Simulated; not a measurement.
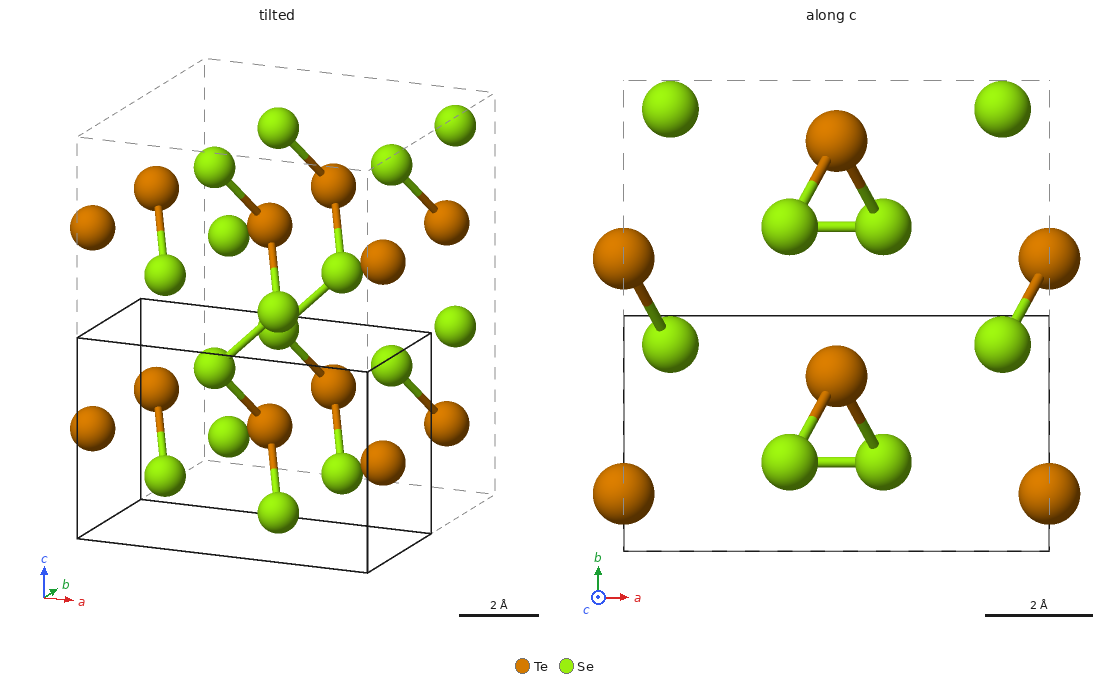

Crystal structure, ball-and-stick style, seen slightly off an axis and along the c axis. A 1×2×2 array of cells is drawn; the conventional unit cell has the solid edges. Cell: a = 7.987 Å, b = 4.412 Å, c = 5.295 Å, α = 90.00°, β = 91.15°, γ = 90.00°.

Caption:

It has the composition TeSe$_{2}$. Its lattice is base-centred monoclinic, its space group C2 (No. 5). Content of the cell: 2 Te, 4 Se (Z = 2). Te bonds to two Se in a bent arrangement at about 2.6 Å. The Se atoms are each bonded to one Te and one Se in a bent arrangement (about 2.6 Å to Te, 2.4 Å to Se). The bonds build TeSe2 chains along [001].

The initial geometry was a structure listed in the Materials Project. Earlier steps of the study may have refined or changed the cell and positions. It went into a calculation with the program.

Cost: the r2SCAN single point behind this (6 atoms in its input) needed 2.9 min (wall time) on one thread (processor not recorded). The program was a development build.
